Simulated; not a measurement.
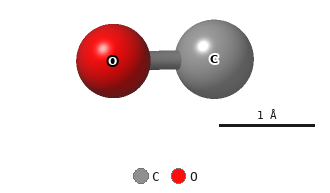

The structure as given in the input (ball-and-stick view, seen at a tilt).

# Geometry relaxation of CO

The run: geometry relaxation of CO. Method and program: RKS PBE0-D4/def2-TZVP.

Input file
```yaml
crystal:
  periodic: [false, false, false]
  atoms:
    - {symbol: C, position_ang: [-0.074303, 0.034204, 3.085800]}
    - {symbol: O, position_ang: [-0.047047, 0.022455, 1.955669]}
basis:
  gaussian: {orbitals: def2-TZVP}
hamiltonian: {xc: pbe0, dispersion: d4}
relax: {f_tol: 0.005, max_steps: 200}
```

Command:
```bash
dft run in.yaml --threads 2 --pin off --events-out ev --progress --plain --max-ram 5222MiB
```

Output
```
Functional definition: PBE0
  name "PBE0"
  cite "Adamo & Barone, J. Chem. Phys. 110, 6158 (1999) doi:10.1063/1.478522"
  cite "Perdew, Burke & Ernzerhof, Phys. Rev. Lett. 77, 3865 (1996) doi:10.1103/PhysRevLett.77.3865"
  parent pbe
  parameter a = 0.25
  parameter kappa = 0.804
  parameter beta = 0.06672455060314922
  exchange = (1 - a)*pbe_x(kappa = kappa, mu = beta*pi^2/3) + a*exact_x
  correlation = pbe_c(beta = beta)
331 factors; their error is unknown
mean field evaluation 1: about -3079.5613 eV, gradient 3.2e1 eV
mean field evaluation 2: about -3075.5290 eV, gradient 5.9e1 eV
mean field evaluation 4: about -3081.1561 eV, gradient 6.5e-1 eV
mean field evaluation 8: about -3081.1687 eV, gradient 1.6e-1 eV
mean field -3081.16867817 eV, -113.2308604315 hartree, gradient 2.4e-5 eV, S^2 0.000000; 0 other end points of the search recorded, 0 dependent functions left out
the calculation of the forces begins
reference -3081.16869414 eV, -113.2308610184 hartree; 7, 7 occupied and 55, 55 virtual orbitals, 331 factors
relax step   1: F+E_penalty+E_count = -3081.17727723 eV  Δ(F+E_penalty+E_count) = +0.000e0 eV  max|allowed force component| = 8.802e-1 eV/Å  Δτ_max = 0.0000 Å  (23 SCF iters, accepted)
these checks for a lower state are left out or cut short: starts, cluster_reference, orbital_swaps, neighbouring_geometries, increment
331 factors; their error is unknown
mean field evaluation 16: about -3081.1590 eV, gradient 8.5e-1 eV
mean field -3081.17184441 eV, -113.2309767886 hartree, gradient 1.8e-5 eV, S^2 0.000000; 0 other end points of the search recorded, 0 dependent functions left out
the calculation of the forces begins
reference -3081.17186035 eV, -113.2309773747 hartree; 7, 7 occupied and 55, 55 virtual orbitals, 331 factors
relax step   2: F+E_penalty+E_count = -3081.18044402 eV  Δ(F+E_penalty+E_count) = -3.167e-3 eV  max|allowed force component| = 8.004e-3 eV/Å  Δτ_max = 0.0036 Å  (27 SCF iters, accepted)
these checks for a lower state are left out or cut short: starts, cluster_reference, orbital_swaps, neighbouring_geometries, increment
331 factors; their error is unknown
mean field -3081.17184466 eV, -113.2309767981 hartree, gradient 1.9e-5 eV, S^2 0.000000; 0 other end points of the search recorded, 0 dependent functions left out
the calculation of the forces begins
reference -3081.17186061 eV, -113.2309773842 hartree; 7, 7 occupied and 55, 55 virtual orbitals, 331 factors
relax step   3: F+E_penalty+E_count = -3081.18044427 eV  Δ(F+E_penalty+E_count) = -2.533e-7 eV  max|allowed force component| = 1.357e-4 eV/Å  Δτ_max = 0.0000 Å  (28 SCF iters, accepted)
331 factors; their error is unknown
mean field evaluation 32: about -3081.1600 eV, gradient 1.5e-1 eV
```

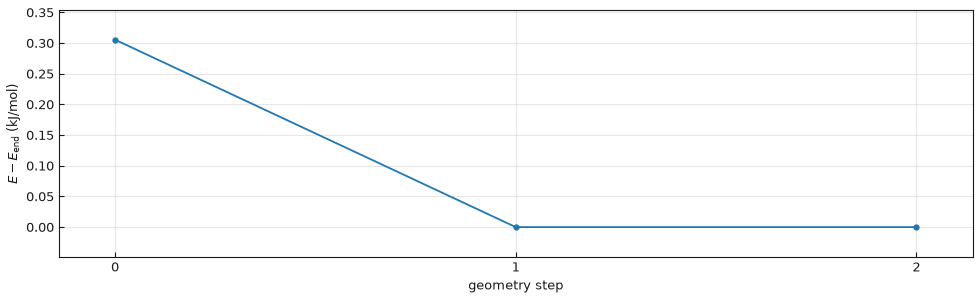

Progress of the relaxation, step by step (the first geometry is step 0 here and step 1 in the log). Over 2 geometry steps the energy falls by 0.31 kJ/mol. Largest force component: 0.88 eV/Å at the start, 0.00014 eV/Å at the end. No atom moves by more than 0.005 Å after the best rigid fit. Distances before and after: C1–O2 1.131 → 1.123 Å. (Atoms are counted from 1 in the order of the input.)

```
mean field -3081.17184466 eV, -113.2309767981 hartree, gradient 1.9e-5 eV, S^2 0.000000; 1 other end points of the search recorded, 0 dependent functions left out
the calculation of the forces begins
reference -3081.17186061 eV, -113.2309773842 hartree; 7, 7 occupied and 55, 55 virtual orbitals, 331 factors
Total energy: -3081.18046022 eV, -113.2312934139 hartree
Atom 0 at    -0.074217     0.034167     3.082235 Å, force     0.000003    -0.000001    -0.000136 eV/Å
Atom 1 at    -0.047133     0.022492     1.959234 Å, force    -0.000003     0.000001     0.000136 eV/Å
Dipole moment:     0.000641    -0.000276    -0.026586 e Å
```

Trajectory as extended XYZ (Å, eV, eV/Å), 3 frames, from step=1 to step=3
```
2
Properties=species:S:1:pos:R:3:forces:R:3 step=1 energy=-3081.17728
C    -0.0743    0.0342    3.0858    0.0212  -0.0092  -0.8802
O    -0.0470    0.0225    1.9557   -0.0212   0.0092   0.8802
2
Properties=species:S:1:pos:R:3:forces:R:3 step=2 energy=-3081.18044
C    -0.0742    0.0342    3.0822   -0.0002   0.0001   0.0080
O    -0.0471    0.0225    1.9593    0.0002  -0.0001  -0.0080
2
Properties=species:S:1:pos:R:3:forces:R:3 step=3 energy=-3081.18044
C    -0.0742    0.0342    3.0822    0.0000   0.0000  -0.0001
O    -0.0471    0.0225    1.9592    0.0000   0.0000   0.0001
```

Results in brief

| quantity | value |
| --- | --- |
| outcome | converged |
| total energy | −3081.1805 eV |
| mean-field energy | −3081.1719 eV |
| dispersion energy | −0.0086 eV |
| SCF solution under orbital rotations | stable |
| largest force (length of the vector) at the end | under 0.001 eV/Å |
| dipole moment | 0.13 D |
| hardware | 2 CPU threads, shared host |
| wall time | 1.5 s (CPU time 2.4 s) |
| peak memory | 0.34 GiB |
